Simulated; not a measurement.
Run report: C3H10BF, single-point calculation

The run: single-point calculation of C3H10BF. Method and program: RKS PBE0-D4/def2-TZVPP.

The geometry is a transition state. The reaction was set up to form B1–F6 and C2–H5 and to break B1–C2 and H5–F6 (atoms counted from 1 in the order of the input); sticks are drawn by distance alone. The geometry comes from this level: PBE0-D4/def2-TZVP.

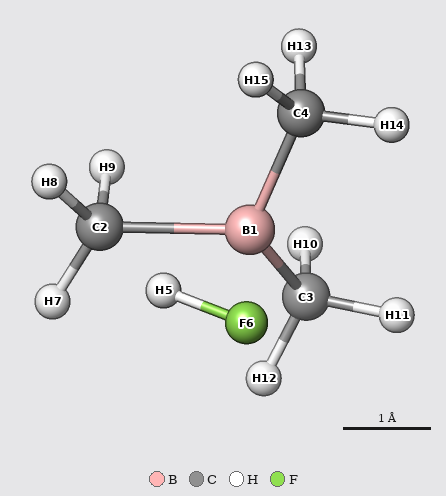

Figure 1. The structure (ball-and-stick view, seen at a tilt; atoms are numbered from 1 in the order of the input). Bond lengths as drawn: B–C 1.57 to 1.75 Å, C–H 1.09 to 1.10 Å and F–H 1.14 Å.

## The input
```yaml
crystal:
  periodic: [false, false, false]
  atoms:
    - {symbol: B, position_ang: [-0.122170, 0.182340, -0.136593]}
    - {symbol: C, position_ang: [1.090020, -0.106272, 1.085366]}
    - {symbol: C, position_ang: [0.351490, -0.271482, -1.567824]}
    - {symbol: C, position_ang: [-1.579315, -0.099565, 0.388741]}
    - {symbol: H, position_ang: [0.713460, 1.149128, 0.602822]}
    - {symbol: F, position_ang: [0.110423, 1.863001, -0.055115]}
    - {symbol: H, position_ang: [2.149618, 0.032992, 0.854227]}
    - {symbol: H, position_ang: [0.887905, 0.142582, 2.130685]}
    - {symbol: H, position_ang: [0.901619, -1.179297, 0.990738]}
    - {symbol: H, position_ang: [0.306128, -1.361322, -1.666776]}
    - {symbol: H, position_ang: [-0.314015, 0.142464, -2.331545]}
    - {symbol: H, position_ang: [1.370601, 0.040626, -1.811005]}
    - {symbol: H, position_ang: [-1.771613, -1.176264, 0.447477]}
    - {symbol: H, position_ang: [-2.315623, 0.314810, -0.306764]}
    - {symbol: H, position_ang: [-1.778426, 0.326259, 1.375767]}
basis:
  gaussian: {orbitals: def2-TZVPP}
hamiltonian: {xc: pbe0, dispersion: d4}
output: {orbitals: {seedname: orbitals}}
```

Launch command:
```bash
dft run in.yaml --threads 8 --pin off --events-out ev --progress --plain --max-ram 19148MiB
```

## What the program printed
```
Functional definition: PBE0
  name "PBE0"
  cite "Adamo & Barone, J. Chem. Phys. 110, 6158 (1999) doi:10.1063/1.478522"
  cite "Perdew, Burke & Ernzerhof, Phys. Rev. Lett. 77, 3865 (1996) doi:10.1103/PhysRevLett.77.3865"
  parent pbe
  parameter a = 0.25
  parameter kappa = 0.804
  parameter beta = 0.06672455060314922
  exchange = (1 - a)*pbe_x(kappa = kappa, mu = beta*pi^2/3) + a*exact_x
  correlation = pbe_c(beta = beta)
1455 factors; their error is unknown
mean field evaluation 1: about -6649.6003 eV, gradient 7.6e1 eV
mean field evaluation 2: about -6646.7053 eV, gradient 7.9e1 eV
mean field evaluation 4: about -6662.2457 eV, gradient 4.4e0 eV
mean field evaluation 8: about -6662.2909 eV, gradient 4.1e-2 eV
mean field evaluation 16: about -6662.2852 eV, gradient 3.2e-5 eV
mean field -6662.28516082 eV, -244.8344638011 hartree, gradient 3.2e-5 eV, S^2 0.000000; 0 other end points of the search recorded, 0 dependent functions left out
reference -6662.28519500 eV, -244.8344650571 hartree; 21, 21 occupied and 274, 274 virtual orbitals, 1455 factors
Total energy: -6662.50339993 eV, -244.8424839403 hartree
```

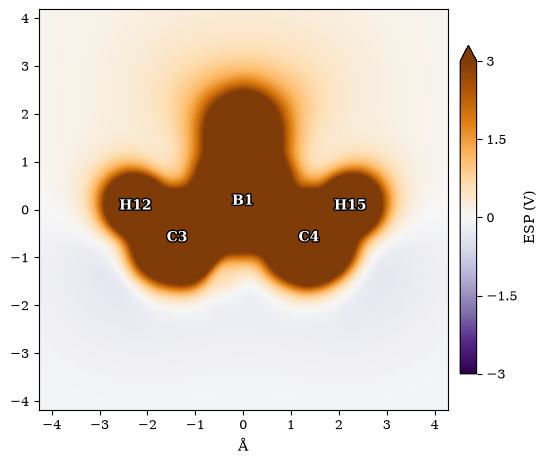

Figure 2. Molecular electrostatic potential on the plane of atoms C3, B1 and C4. The section cuts through B, C and H sites.

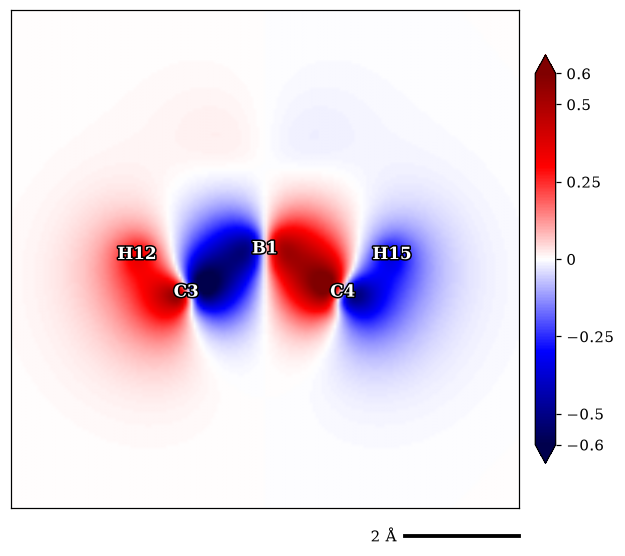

Figure 3. One frontier orbital on the plane of atoms C3, B1 and C4 (values in Å⁻³ᐟ²; the overall sign is arbitrary). The HOMO, at −8.71 eV. By Hirshfeld shares it lies mainly on C3 (25 %), C4 (25 %) and B1 (20 %).

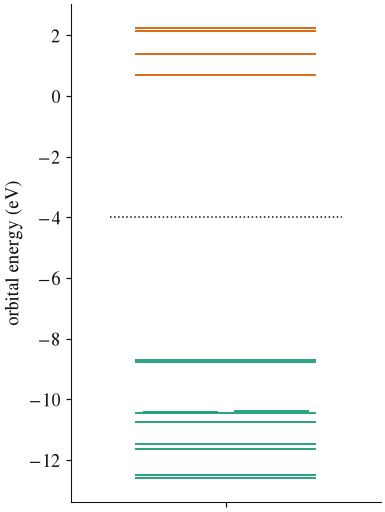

Figure 4. Orbital energies near the frontier; the dotted line parts filled from empty levels, and levels within 0.02 eV of each other stand side by side. Highest filled −8.71 eV, lowest empty 0.71 eV, 9.42 eV apart.

## Summary

| quantity | value |
| --- | --- |
| outcome | converged |
| total energy | −6662.5034 eV |
| mean-field energy | −6662.2852 eV |
| dispersion energy | −0.2182 eV |
| SCF solution under orbital rotations | stable |
| HOMO | −8.71 eV |
| LUMO | 0.71 eV |
| hardware | 8 threads of Arm Neoverse V1, 23 GiB of memory available, shared host |
| wall time | 2.3 s (CPU time 15 s) |
| peak memory | 0.73 GiB |
